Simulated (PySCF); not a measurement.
# C3H6O (SMILES CC1CO1): levels of theory compared

Aim: a comparison of 6 runs (HF/STO-3G, B2PLYP/def2-SVP, BLYP/def2-SVP, CAM-B3LYP/def2-SVP, TPSS/def2-SVP, CCSD(T)/def2-SVP) of C3H6O. 

Program for the calculation: PySCF 2.14.0.

3 further runs of the same task are left out: 3 set aside as unsound or not needed.

**What is known from experiment.**

Propylene oxide is a strained C–C–O ring with a methyl group on one carbon, which makes the molecule a chiral asymmetric top with a hindered threefold rotor.

The overall shape is fixed by the rotational constants, given here in Watson's A-reduction. For the main isotopologue in its first excited torsional state, v₂₄ = 1, millimetre and submillimetre spectra of the vapour at room temperature give A = 18014.52121 ± 0.00033, B = 6670.114709 ± 0.000091 and C = 5944.996211 ± 0.000098 MHz with the ERHAM program [2]. An XIAM fit shifts B up and C down by about 0.7 MHz each [2], far more than the fit errors.

With the ring CH₂ group deuterated (CH₃CHCD₂O), millimetre-wave spectra of the racemic gas give ground-state values of A = 15916.94408 ± 0.00033, B = 6246.89029 ± 0.00057 and C = 5545.60017 ± 0.00058 MHz from an XIAM fit [1]. Both sets include vibrational averaging, which typically lowers such constants by up to about 1 % from those of the equilibrium structure.

The methyl group turns against a barrier V₃ derived from torsional splittings. For the main isotopologue, earlier work quoted in the papers gives 895 ± 5 cm⁻¹ [1] and, for the ground state, 892.71 ± 0.58 cm⁻¹ [1, 2]. The first excited torsional state gives 894.508 ± 0.026 cm⁻¹ in an XIAM fit with the reduced rotational constant F₀ fixed [2], and 898.661 ± 0.089 cm⁻¹ in a quoted analysis [1]. The deuterated species gives 882.8 ± 1.7 cm⁻¹ with that constant fitted, which directly affects V₃ [1]. Since the Born–Oppenheimer potential is the same for both isotopologues, the lower value must reflect the effective model or vibrational averaging, not a different electronic barrier.

The polar ring gives dipole components of 0.95, 1.67 and 0.56 D along the principal axes a, b and c, quoted from earlier work [2].

Sources

[1] "The Millimeter-Wave Spectrum of Doubly Deuterated Propylene Oxide CH$_3$CHCD$_2$O" (2021, arXiv:2104.08151)
[2] "Deciphering the Rotational Spectrum of the First Excited Torsional State of Propylene Oxide" (2021, arXiv:2105.10248)

This is context; the session makes no direct comparison.

## Step 1: The system as given

C3H6O: 10 atoms, total charge 0, spin state singlet. As SMILES, `CC1CO1`. The C2–H8 distance was set to 1.962 Å, away from the relaxed value. At this shape a bond of the SMILES string is far longer than usual.

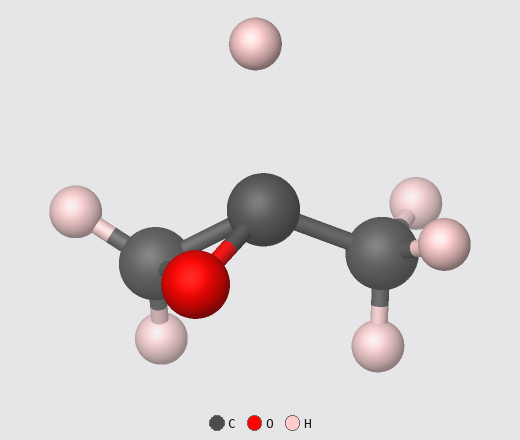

The structure, seen from a chosen angle (carbon dark grey, oxygen red, hydrogen pink).

## Step 2: The energy at HF/STO-3G (run 1)

The input, job.py:

```python
from pyscf import gto, scf

mol = gto.M(
    atom='''
C     -0.624233     0.478879    -1.401958
C     -0.386233    -0.158121    -0.070358
C     -1.381833    -0.126721     0.995542
O     -1.165633    -1.305021     0.236442
H     -1.693633     0.538379    -1.611958
H     -0.205933     1.488579    -1.424658
H     -0.150033    -0.100921    -2.197658
H      1.492600    -0.328400     0.468200
H     -2.331333     0.373479     0.816642
H     -1.069033    -0.178921     2.035542
''',
    verbose=4,
    charge=0,
    basis='sto-3g',
    max_memory=1860,
    spin=0,
)

mf = scf.RHF(mol)
mf.conv_tol = 1e-10
mf.kernel()
if not mf.converged:
    mf = mf.newton().run(mf.mo_coeff, mf.mo_occ)

e_final = mf.e_tot
print('E = %.10f Eh' % e_final)
```

The run is started by

```
$ OMP_NUM_THREADS=1 python job.py
```

Output:

```text
PySCF version 2.14.0

[... 66 lines left out ...]
converged SCF energy = -189.301333616229
E = -189.3013336162 Eh
```

Run time: 0.73 s. Hardware: 1 thread of Intel Xeon at 2.70GHz, shared host; peak memory 0.1 GiB.

## Step 3: A single-point energy at B2PLYP/def2-SVP (run 2)

The input, job.py:

```python
from pyscf import gto, dft, mp

molecule = gto.Mole()
molecule.atom = '''
C       -0.624233       0.478879      -1.401958
C       -0.386233      -0.158121      -0.070358
C       -1.381833      -0.126721       0.995542
O       -1.165633      -1.305021       0.236442
H       -1.693633       0.538379      -1.611958
H       -0.205933       1.488579      -1.424658
H       -0.150033      -0.100921      -2.197658
H        1.492600      -0.328400       0.468200
H       -2.331333       0.373479       0.816642
H       -1.069033      -0.178921       2.035542
'''
molecule.basis = 'def2-svp'
molecule.verbose = 4
molecule.charge = 0
molecule.max_memory = 1860
molecule.build()

mf = dft.RKS(molecule)
mf.xc = '0.53*HF + 0.47*B88, 0.73*LYP'
mf.conv_tol = 1e-10
mf.grids.level = 5
mf.kernel()
if not mf.converged:
    mf = mf.newton().run(mf.mo_coeff, mf.mo_occ)

pt = mp.MP2(mf, frozen=4).run()
energy = mf.e_tot + 0.27 * pt.e_corr
print('PT2 part  %.8f' % (0.27 * pt.e_corr))
print('E(%s) = %.9f' % ('B2PLYP', energy))
```

The run is started by

```
$ OMP_NUM_THREADS=1 python job.py
```

Output:

```text
PySCF version 2.14.0

[... 82 lines left out ...]
converged SCF energy = -192.426156391287
[... 1 line left out ...]
******** <class 'pyscf.mp.mp2.RMP2'> ********
nocc = 12, nmo = 82
frozen orbitals 4
E(RMP2) = -193.196576393807  E_corr = -0.770420002520306
E(SCS-RMP2) = -193.191266666532  E_corr = -0.765110275244355
E_corr(same-spin) = -0.183915839746167
E_corr(oppo-spin) = -0.586504162774139
PT2 part  -0.20801340
E(B2PLYP) = -192.634169792
```

Run time: 20 s. Hardware: 1 thread of Intel Xeon at 2.70GHz, shared host; peak memory 0.43 GiB.

Runs 3 to 5 aren't shown in full; the table further down has their settings and results.

## Step 4: The energy at CCSD(T)/def2-SVP (run 6)

The input, job.py:

```python
from pyscf import gto, scf, cc

mol = gto.M(
    atom='''
C       -0.624233       0.478879      -1.401958
C       -0.386233      -0.158121      -0.070358
C       -1.381833      -0.126721       0.995542
O       -1.165633      -1.305021       0.236442
H       -1.693633       0.538379      -1.611958
H       -0.205933       1.488579      -1.424658
H       -0.150033      -0.100921      -2.197658
H        1.492600      -0.328400       0.468200
H       -2.331333       0.373479       0.816642
H       -1.069033      -0.178921       2.035542
''',
    max_memory=1860,
    verbose=3,
    basis='def2-svp',
    spin=0,
)

myscf = scf.RHF(mol)
myscf.conv_tol = 1e-10
myscf.kernel()
if not myscf.converged:
    myscf = myscf.newton().run(myscf.mo_coeff, myscf.mo_occ)

mycc = cc.CCSD(myscf, frozen=4)
mycc.kernel()
e_t = mycc.ccsd_t()
etot = mycc.e_tot + e_t
print('E = %.10f Eh' % etot)
```

The run is started by

```
$ OMP_NUM_THREADS=1 python job.py
```

Output:

```text
converged SCF energy = -191.620936286962
E(CCSD) = -192.2874262621126  E_corr = -0.66648997515081
CCSD(T) correction = -0.0246162960801335
E = -192.3120425582 Eh
```

Run time: 37 s. Hardware: 1 thread of Intel Xeon at 2.70GHz, shared host; peak memory 0.45 GiB.

## Step 5: All runs side by side

| run | level | frozen core orbitals | integration grid | energy (Eh) | dipole moment (D) of the reference | HOMO energy (eV) | LUMO energy (eV) | wall time |
| --- | --- | --- | --- | --- | --- | --- | --- | --- |
| 1 | HF/STO-3G | – | – | -189.301334 | 1.51 | -7.65 | 5.45 | 0.73 s |
| 2 | B2PLYP/def2-SVP | 4 | 5 | -192.634170 | 2.32 | -8.34 | -0.24 | 20 s |
| 3 | BLYP/def2-SVP | – | 5 | -192.772476 | 2.07 | -5.89 | -2.31 | 26 s |
| 4 | CAM-B3LYP/def2-SVP | – | 5 | -192.742065 | 2.17 | -8.58 | -0.40 | 44 s |
| 5 | TPSS/def2-SVP | – | 5 | -192.889867 | 2.15 | -6.16 | -2.33 | 46 s |
| 6 | CCSD(T)/def2-SVP | 4 | – | -192.312043 | 2.60 | -10.04 | 2.06 | 37 s |

## Step 6: Outcome

```
                                          quantity          value
                               run 6: total energy  -192.31204 Eh
       run 6: dipole moment (Hartree–Fock density)         2.60 D
        run 6: HOMO energy (Hartree–Fock orbitals)      -10.04 eV
        run 6: LUMO energy (Hartree–Fock orbitals)        2.06 eV
      run 6: HOMO–LUMO gap (Hartree–Fock orbitals)       12.09 eV
run 6: correlation energy (4 core orbitals frozen)     -691.1 mEh
                             run 6: (T) correction     -24.62 mEh
                              run 6: T1 diagnostic          0.016
```

Over runs 1, 2, 3, 4, 5 the dipole moment (its size) runs from 1.51 D (HF/STO-3G) to 2.32 D (B2PLYP/def2-SVP). The two ends differ in method and basis. A double hybrid's value is that of its SCF part. Over runs 1, 2, 3, 4, 5 the HOMO–LUMO gap runs from 3.58 eV (BLYP/def2-SVP) to 13.10 eV (HF/STO-3G). Totals of different functionals can't be ranked against each other. In run 1 the basis is minimal, so the values are rough. In runs 1, 2, 3, 4, 5, 6 a closed-shell determinant meets a far-stretched bond, which it describes badly. All runs together took 2.9 min, the longest 46 s.
